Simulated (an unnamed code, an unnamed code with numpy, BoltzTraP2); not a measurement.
# O: electron mobility, acoustic against temperature, fitted and tested on a withheld row

System: O, 4 O in the cell, space group P2/c. Cell as run: a = 3.988, b = 3.913, c = 2.944 Å, angles 90.0, 111.5, 90.0°, 4 atoms. From the study “O: polar coupling, polarons and model mobilities”.

Method: DFT LDA, scalar-relativistic, plane waves, PAW (unnamed code). Settings shared by all rows: cutoff 420 eV. The relaxation-time mobilities include in-scattering, computed again from the inputs after a first pass without it. The continuum model cannot tell whether a carrier traps itself on a few atoms, as holes do in many halides and oxides. Two models stand side by side: the polaron model dresses the carrier and counts polar modes alone, while the relaxation-time model keeps the bare mass and adds acoustic and impurity scattering, so their mobilities need not agree. Hellwarth's formula also reads low where kT is well under the phonon energy, by about 3kT/2ħω. These are closed-form models on parabolic, isotropic bands, good for trends.

Models at n = N_ionised = 1e16 cm^-3; no intervalley or optical deformation scattering.

The table, with one value held back:

```csv
temperature (K),"electron mobility, acoustic (cm²/Vs)"
100,13000
150,7070
200,4590
300,2500
400,1620
500,1160
700,?
```

**Question.** Fit the rows given and predict the electron mobility, acoustic at temperature = 700 K.

**Law.** Phonon-limited mobilities often follow a power of the temperature over a limited range, a straight line of ln μ against ln T. Only rows from 200 K up are used. In symbols, ln μ = c0 + c1 ln T, with electron mobility, acoustic in cm²/Vs.

**Fit.** Least squares on 4 rows: the means are 5.80205 for ln T and 7.6755 for ln μ; the sums about the means are Sxx = 0.469506 and Sxy = -0.705018. So c1 = Sxy/Sxx = -1.5016 and c0 = 7.6755 − c1 × 5.80205 = 16.388.

```
temperature (K)    ln T    ln μ  computed     fit  computed − fit
            200  5.2983  8.4316      4590  4592.0            -2.0
            300  5.7038  7.8240      2500  2497.8             2.2
            400  5.9915  7.3902      1620  1621.6            -1.6
            500  6.2146  7.0562      1160  1160.0             0.0
```

The exponent is c1 = -1.5, so μ goes as T^-1.5 over this range. This recovers the T^(−3/2) law that the deformation-potential formula has built in.

**Prediction.** At temperature = 700 K, ln T = 6.5511, the fit gives ln μ = 6.5509, so the law predicts 699.9 cm²/Vs. The computed value is 701 cm²/Vs, 1.1 above the prediction. The row lies beyond the fitted rows, so this is an extrapolation.

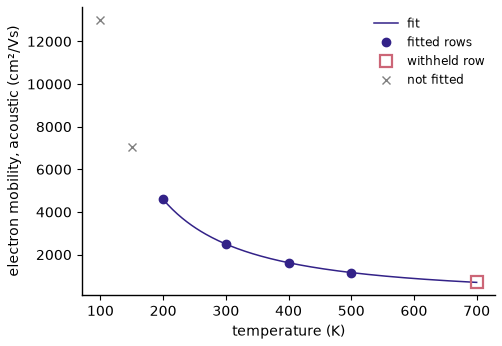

The rows, the fitted law and the withheld row.

Wall times in the study that this comes from, which may hold more runs than are used here (LDA, O, 4 atoms), all on 2 threads of Arm Neoverse V2, shared host:

| program | run | k-mesh | cutoff | dense mesh | runs | wall time |
| --- | --- | --- | --- | --- | --- | --- |
| unnamed code | SCF | 6×6×6 | 420 eV | – | 1 | 1.1 s |
| unnamed code | cell relaxation | 6×6×6 | 420 eV | – | 1 | 8.4 s |
| unnamed code | cell relaxation | 8×8×10 | 420 eV | – | 2 | 53 to 54 s each |
| unnamed code | SCF, dense-mesh levels and bands, from a saved state | 8×8×10 | 420 eV | 10×10×12 | 1 | 7.3 s |
| unnamed code | SCF and states at listed k-points, from a saved state | 8×8×10 | 420 eV | – | 3 | 3 to 5.2 s each |
| BoltzTraP2 | BoltzTraP2 interpolation and integration | – | – | 10×10×12 | 1 | 3.2 s |
| unnamed code | relaxation of atoms and states at listed k-points | 6×6×8 | 420 eV | – | 8 | 4.9 to 8 s each |
| unnamed code | SCF | 6×6×8 | 420 eV | – | 2 | 2.8 to 4.8 s each |
| unnamed code | DFPT phonons | 8×8×10 | 420 eV | – | 1 | 2.4 min |

[Launcher and loader lines and one remark on files are left out of these logs.]

[Logs are printed without paths, hosts, clocks, repeated set-up lines and the standing remarks that a program may print on its own settings, such as how far it seeks lower states.]

[Hosts, paths, dates, database ids (printed as entryN), source tags and the programs' standing remarks are cut or masked in the printed files.]
